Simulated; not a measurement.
# LaSi (Cmcm): relaxation for a chemical potential

Wanted: LaSi (Cmcm) at rest, in the settings of the defect cells.

Method: plane-wave PAW DFT, r2SCAN; relaxation of a reference phase for chemical potentials; PAW set soft_1.

**1. The starting structure**

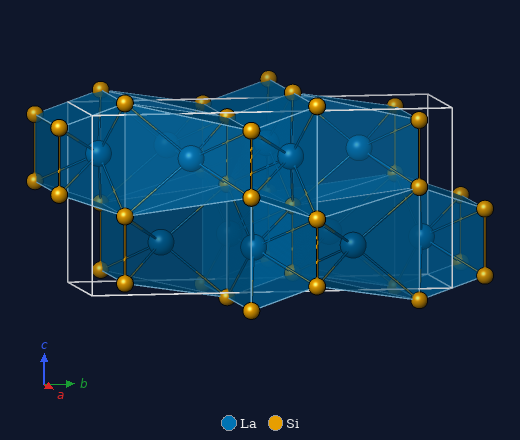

The cell as given, slightly off an axis (lanthanum blue, silicon orange). This picture shows the conventional cell, with its axes. Some periodic images of atoms are drawn too.

**2. Reference phase**

Cell and atoms are relaxed together, until forces and stress fall under their thresholds.

The input, r2scan/input.yaml:

```yaml
crystal:
  lattice:
    - [2.3024592, -6.7257935, 0.0]
    - [2.3024592, 6.7257935, 0.0]
    - [0.0, 0.0, 6.6460338]
  atoms:
    - { symbol: La, position: [0.27498456, 0.72501544, 0.25] }
    - { symbol: La, position: [0.72501544, 0.27498456, 0.75] }
    - { symbol: La, position: [0.55148316, 0.44851684, 0.25] }
    - { symbol: La, position: [0.44851684, 0.55148316, 0.75] }
    - { symbol: Si, position: [0.09131635, 0.90868365, 0.93612731] }
    - { symbol: Si, position: [0.90868365, 0.09131635, 0.06387269] }
    - { symbol: Si, position: [0.90868365, 0.09131635, 0.43612731] }
    - { symbol: Si, position: [0.09131635, 0.90868365, 0.56387269] }
basis:
  ecutwfc: 500
  xc_grid: 2
hamiltonian:
  xc: r2scan
  pseudopotentials: { kind: paw, paw: { folder: soft_1 } }
kpoints:
  mp_grid: { grid: [9, 9, 6] }
scf:
  occupations: { method: fermi_dirac, width: 0.05 }
  max_iter: 150
output:
  forces: true
  stress: true
relax:
  f_tol: 0.01
  max_steps: 60
  cell: {}
checkpoint:
  write: "../r2scan.run"
  compress: false
  write_wavefunctions: false
  write_every: 100000
```

Command:

```console
$ dft run input.yaml --threads 4 --pin off --max-ram 6594MiB --backend cpu --events-out ev --progress --plain --runs-dir out
```

Numbers of over 12 decimals in the logs are rounded to 6 here.

The program printed:

```text
[... repeated set-up lines and file paths are left out, and long positions are rounded to six places ...]
Engine: dft, aarch64-unknown-linux-gnu
Pseudopotentials: kind: paw
Pseudopotential: La, paw, valence charge 11, recommended cutoff 500 eV (meta_gga), soft_1/La.paw
Pseudopotential: Si, paw, valence charge 4, recommended cutoff 500 eV (meta_gga), soft_1/Si.paw
Functional definition: r2SCAN
  parameter k0 = 0.174
  parameter k1 = 0.065
  parameter a1 = 4.9479
  exchange = r2scan_x(k0 = k0, k1 = k1, a1 = a1)
  correlation = r2scan_c
Crystal: 8 atoms, lattice volume = 205.839 Å³
Basis set: ecut = 500 eV, 5225 PW (Γ), exchange–correlation on 108×108×100 points (8 copies of the dense FFT grid, shifted against one another)
Bands: 38, of which v1, the nominal top of the filled ones, is band 30 counted from 1 (29 counted from 0)
Symmetry: 8 space group operations
Space group: Cmcm (ITA 63), of the structure as read, at distance tolerance 5.9e-5 Å
k-points: 100 of 486
Non-local potential: La, projectors of the file, l = 0: 3, l = 1: 2, l = 2: 2, l = 3: 3
Non-local potential: Si, projectors of the file, l = 0: 2, l = 1: 2, l = 2: 1
PAW form: soft (Blöchl's): semilocal exchange-correlation on the pseudo side does not see the compensation charge
PAW frozen core: La, regenerated for the run's functional (the file was generated under x = pbe(κ = 0.804, μ = 0.219515), c = pbe(β = 0.066725))
PAW frozen core: Si, regenerated for the run's functional (the file was generated under x = pbe(κ = 0.804, μ = 0.219515), c = pbe(β = 0.066725))
PAW one-centre angular grid: La, 974 points (default); XC on 160 Gauss nodes
PAW one-centre angular grid: Si, 302 points (default); XC on 160 Gauss nodes
Initial density: superposition of atomic densities (chi_scale 0.1, normalization cell, long waves kept (reshape's long-wave potential 0.02 eV rms))
Initial wavefunctions: pseudopotential atomic-orbital guess
Functional: x = r2scan, c = r2scan; τ floored in thin density (d = 2e-4 eV/Å³)
iter 1 solved again at ethr=2.26e-3 eV; its pass at ethr=3.10e-3 eV (dr2=1.35e0 eV) is discarded
SCF iter   1: F=—  HF=-27621.932601 eV  |F-HF|=—  |Δ(HF+E_count)|=         —  Δρ=2.56e-2  dr2=1.35e0  dr2_τ=2.79e-2  ethr=2.26e-3  ⟨swp⟩=1.0  Hψ=25749  notcnv=0
preconditioner: auto → Kerker (q_TF=auto, 2.222 Å⁻¹)  [metal: Δε(μ)=0.008 eV  Ē_g=11.104 eV  σ=0.050 eV  W_gap=0.04  n_scr=44 (ndim 8)  ℏωp=18.7 eV  f_vac=0.000  D(μ)=5.93/eV (n_scr^D=44)]
SCF iter   2: F=—  HF=-27622.255475 eV  |F-HF|=—  |Δ(HF+E_count)|=   3.23e-1  Δρ=1.59e-2  dr2=5.54e-1  dr2_τ=6.72e-3  ethr=2.25e-3  ⟨swp⟩=4.6  Hψ=7935  notcnv=0
SCF iter   3: F=—  HF=-27622.235068 eV  |F-HF|=—  |Δ(HF+E_count)|=   2.04e-2  Δρ=2.63e-3  dr2=2.31e-2  dr2_τ=6.73e-4  ethr=9.24e-4  ⟨swp⟩=6.4  Hψ=8967  notcnv=0  defer=9
SCF iter   4: F=—  HF=-27622.242714 eV  |F-HF|=—  |Δ(HF+E_count)|=   7.65e-3  Δρ=9.14e-4  dr2=3.59e-3  dr2_τ=9.87e-5  ethr=3.85e-5  ⟨swp⟩=4.6  Hψ=8297  notcnv=0  defer=16
SCF iter   5: F=—  HF=-27622.243922 eV  |F-HF|=—  |Δ(HF+E_count)|=   1.21e-3  Δρ=2.88e-4  dr2=4.29e-4  dr2_τ=2.23e-6  ethr=5.99e-6  ⟨swp⟩=2.1  Hψ=5451  notcnv=0  defer=15
SCF iter   6: F=—  HF=-27622.244090 eV  |F-HF|=—  |Δ(HF+E_count)|=   1.68e-4  Δρ=7.85e-5  dr2=1.89e-5  dr2_τ=3.23e-7  ethr=7.15e-7  ⟨swp⟩=2.6  Hψ=6903  notcnv=0  defer=14
SCF iter   7: F=—  HF=-27622.244007 eV  |F-HF|=—  |Δ(HF+E_count)|=   8.23e-5  Δρ=2.58e-5  dr2=3.61e-6  dr2_τ=7.27e-8  ethr=3.14e-8  ⟨swp⟩=2.3  Hψ=6754  notcnv=0  defer=14
SCF iter   8: F=—  HF=-27622.244008 eV  |F-HF|=—  |Δ(HF+E_count)|=   1.02e-6  Δρ=8.98e-6  dr2=2.74e-7  dr2_τ=3.09e-9  ethr=6.02e-9  ⟨swp⟩=2.2  Hψ=6472  notcnv=0  defer=14
SCF iter   9: F=-27622.244009 eV  HF=-27622.244009 eV  |F-HF|=5.44e-9  |Δ(HF+E_count)|=   1.99e-7  Δρ=2.40e-6  dr2=2.31e-8  dr2_τ=2.83e-10  ethr=1.67e-10  ⟨swp⟩=5.0  Hψ=14286  notcnv=0
SCF 1 converged in 9 iterations: F = -27622.244009 eV  dr2 = 2.31e-8
  greatest PAW one-centre occupation: 0.965 electrons in one spin orbital (limit 2), on the La atom at site 3 (counted from 0), in its partial waves of l = 0
relax step   1: F+E_penalty+E_count = -27622.24400855 eV  Δ(F+E_penalty+E_count) = +0.000e0 eV  max|allowed force component| = 2.119e-2 eV/Å  Δτ_max = 0.0000 Å  P = +0.119 GPa  Ω = 205.839 Å³  (9 SCF iters, dr2 threshold 1.00e-7 eV, accepted)
[... the SCF cycles and remarks between the steps are left out from here to the last step ...]
relax step   2: F+E_penalty+E_count = -27622.24409022 eV  Δ(F+E_penalty+E_count) = -8.167e-5 eV  max|allowed force component| = 2.312e-2 eV/Å  Δτ_max = 0.0054 Å  P = -0.120 GPa  Ω = 206.531 Å³  energy of the carried Pulay correction = -8.211e-5 eV  (5 SCF iters, dr2 threshold 1.32e-7 eV, accepted)
relax step   3: F+E_penalty+E_count = -27622.24441023 eV  Δ(F+E_penalty+E_count) = -3.200e-4 eV  max|allowed force component| = 7.721e-3 eV/Å  Δτ_max = 0.0016 Å  P = -0.006 GPa  Ω = 206.194 Å³  energy of the carried Pulay correction = -4.218e-5 eV  (5 SCF iters, dr2 threshold 5.64e-8 eV, accepted)
Initial wavefunctions: pseudopotential atomic-orbital guess (no wavefunctions were taken with the density)
iter 1 solved again at ethr=1.56e-6 eV; its pass at ethr=3.10e-3 eV (dr2=9.37e-4 eV) is discarded
SCF iter   1: F=—  HF=-27622.244550 eV  |F-HF|=—  |Δ(HF+E_count)|=         —  Δρ=3.73e-6  dr2=2.04e-8  dr2_τ=3.70e-9  ethr=1.56e-6  ⟨swp⟩=3.1  Hψ=31722  notcnv=0
eigensolver tolerance schedule: the retry pair's looser diagonalisation over-reported the residual by 45977.49 of it (diagonalisation noise at an unbounded share of the residual, at the tolerance the schedule requests for it); [...]
SCF iter   2: F=—  HF=-27622.244455 eV  |F-HF|=—  |Δ(HF+E_count)|=   9.50e-5  Δρ=2.02e-6  dr2=8.17e-9  dr2_τ=5.59e-10  ethr=3.40e-11  ⟨swp⟩=3.9  Hψ=10854  notcnv=0
SCF iter   3: F=—  HF=-27622.244455 eV  |F-HF|=—  |Δ(HF+E_count)|=   1.40e-8  Δρ=1.21e-6  dr2=3.90e-9  dr2_τ=1.13e-10  ethr=1.36e-11  ⟨swp⟩=1.5  Hψ=4639  notcnv=0
SCF iter   4: F=—  HF=-27622.244455 eV  |F-HF|=—  |Δ(HF+E_count)|=   4.83e-9  Δρ=3.29e-7  dr2=2.28e-10  dr2_τ=1.26e-11  ethr=6.51e-12  ⟨swp⟩=2.0  Hψ=6419  notcnv=0
SCF iter   5: F=-27622.244455 eV  HF=-27622.244455 eV  |F-HF|=2.91e-11  |Δ(HF+E_count)|=  3.97e-10  Δρ=6.89e-8  dr2=1.61e-11  dr2_τ=3.29e-13  ethr=1.00e-12  ⟨swp⟩=5.0  Hψ=14272  notcnv=0
SCF 4 converged in 5 iterations: F = -27622.244455 eV  dr2 = 1.61e-11
relax step   4: F+E_penalty+E_count = -27622.24445537 eV  Δ(F+E_penalty+E_count) = -4.514e-5 eV  max|allowed force component| = 7.708e-3 eV/Å  Δτ_max = 0.0000 Å  P = -0.006 GPa  Ω = 206.194 Å³  stress off target by 2.15e-2 GPa  SCF on the basis re-selected at this cell (its energy is not comparable with the rows above)  (5 SCF iters)
basis re-selected at this cell: Δ(F+E_penalty+E_count) = -4.514e-5 eV, ΔP = -0.000 GPa vs the last step (what re-selecting the basis moved, of the pressure what is left beyond the Pulay correction that the steps carried, after the strain that the cell walked [...]
SCF converged after 5 iterations
Free energy (F): -27622.244455 eV
Harris-Foulkes:  -27622.244455 eV  (|F-HF|=2.91e-11)
Internal energy: -27622.196877 eV  (E = F + TS)
E sigma→0 (E₀):  -27622.220666 eV
Entropy (-TS):   -0.047579 eV (-5.947 meV/atom)
Fermi energy:    10.685188 eV
--- Per-component energies (eV) ---
  E_band       = -138.541964
  E_kinetic    = 906.040566
  E_local      = -1290.690150  (includes V_loc(G=0)·N_el)
  E_nonlocal   = 429.628323
  E_hartree    = 452.668513
  E_xc         = -751.540170
  E_vxc        = -833.149615  (∫ρ·V_xc dr)
  E_paw        = -23825.931332  (= ΣΔE_a)
  E_vpaw       = -294.848093  (= ΣTr[D̂ρ^β])
  E_aug_tail   = 0.000059  (compensation charges beyond the density's cutoff)
  E_vtau       = 39.139905  (kinetic-family band-sum trace: ∫τ·v_τ [+ j·A + Jᵃ·Aᵃ] dr)
  E_ewald      = -3542.339845
  E_core_change = -0.032840  (= ΣΔE_core)
  E_smearing   = -0.047579  (= −TS)
  E_closure    = 0.000000  (closes the sum)
  Σ components = -27622.244455   (vs F -27622.244455, Δ=0.00e0)
--- Forces (eV/Å), atoms counted from 1 ---
  atom   1  La    -0.00000000    -0.00003191     0.00000000
  atom   2  La     0.00000000     0.00003191     0.00000000
  atom   3  La     0.00000000    -0.00073163     0.00000000
  atom   4  La    -0.00000000     0.00073163     0.00000000
  atom   5  Si    -0.00000000     0.00485167     0.00770789
  atom   6  Si     0.00000000    -0.00485167    -0.00770789
  atom   7  Si     0.00000000    -0.00485167     0.00770789
  atom   8  Si    -0.00000000     0.00485167    -0.00770789
  max |Σ_I F_I| component: 1.73e-18 eV/Å
--- Stress (GPa, compression-positive) ---
       -0.011085       0.000000      -0.000000
        0.000000      -0.021476      -0.000000
       -0.000000      -0.000000       0.015182
  P = ⅓ Tr σ = -0.0058 GPa (-0.058 kbar)
--- Relaxed structure (3 steps of the walk, 3 accepted, 1 SCFs on fresh bases) ---
  F+E_penalty+E_count = -27622.24445537 eV   max|allowed force component| = 7.708e-3 eV/Å   (the final SCF, on the basis selected at the relaxed cell)
  cell:  # Å, volume = 206.1944 Å³
    - [2.305238, -6.720142, 0.0]
    - [2.305238, 6.720142, 0.0]
    - [0.0, 0.0, 6.655071]
  atoms:
    - { symbol: La, position: [0.275340, 0.724660, 0.25] }
    - { symbol: La, position: [0.724660, 0.275340, 0.75] }
    - { symbol: La, position: [0.551485, 0.448515, 0.25] }
    - { symbol: La, position: [0.448515, 0.551485, 0.75] }
    - { symbol: Si, position: [0.091270, 0.908730, 0.936089] }
    - { symbol: Si, position: [0.908730, 0.091270, 0.063911] }
    - { symbol: Si, position: [0.908730, 0.091270, 0.436089] }
    - { symbol: Si, position: [0.091270, 0.908730, 0.563911] }
```

Wall time 1.9 min (4 threads of Arm Neoverse V1, shared host); peak memory 1.3 GiB; 7.1 min of CPU time.

Step by step:

```csv
step,energy less that of the first step (eV),largest force component (eV/Å),pressure (GPa),volume (Å³)
1,0.0000,0.0212,0.12,205.84
2,-0.0001,0.0231,-0.12,206.53
3,-0.0004,0.0077,-0.01,206.19
4*,-0.0004,0.0077,-0.01,206.19
```

Relaxation steps marked * repeat the geometry before them on a plane-wave basis chosen anew for their cell, so energy and pressure can jump there.

The run keeps the 8 symmetry operations that it works with, so distortions that break them were not tested.

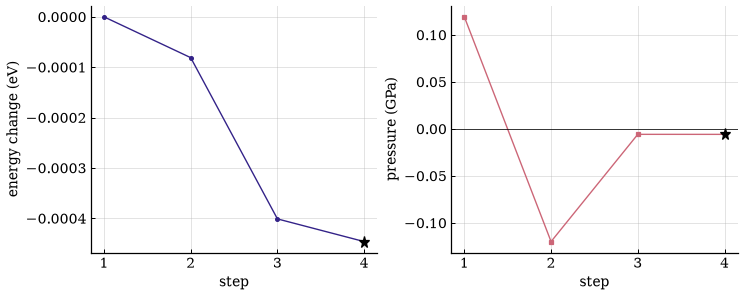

Energy and pressure along the relaxation. Stars mark steps on a basis chosen anew.

```csv
"conventional cell, symmetrised",before,after,change
a (Å),4.605,4.610,+0.1 %
b (Å),13.452,13.440,-0.1 %
c (Å),6.646,6.655,+0.1 %
volume (Å³/atom),25.73,25.77,+0.2 %
```

The relaxed structure:

```xyz
8
Lattice="2.3052 -6.7201 0.0000 2.3052 6.7201 0.0000 0.0000 0.0000 6.6551" Properties=species:S:1:pos:R:3 pbc="T T T"
La    2.3052    3.0195    1.6638
La    2.3052   -3.0195    4.9913
La    2.3052   -0.6920    1.6638
La    2.3052    0.6920    4.9913
Si    2.3052    5.4934    6.2297
Si    2.3052   -5.4934    0.4253
Si    2.3052   -5.4934    2.9022
Si    2.3052    5.4934    3.7529
```

This step gave:

```
energy per atom on the program's zero : -3452.7776 eV
```

The cell grew by 0.2 % in volume.

**3. Outcome**

```
formation energy from La (dhcp) and Si (diamond) : -0.809 eV/atom
volume per atom, start and end                   : 25.73 and 25.77 Å³
cell vectors at the end, lengths                 : 7.105, 7.105, 6.655 Å
```

The cell grew by 0.2 % in volume. The energy per atom is on the program's own zero and has a meaning only in differences between runs alike.

[Logs are printed without paths, hosts, clocks, repeated set-up lines and the standing remarks that a program may print on its own settings, such as how far it seeks lower states.]

[Elemental Th, Pa, Ac and Ra were run at their measured lattice, without relaxation.]

[Hosts, paths, dates, database ids (printed as entryN), source tags and the programs' standing remarks are cut or masked in the printed files.]
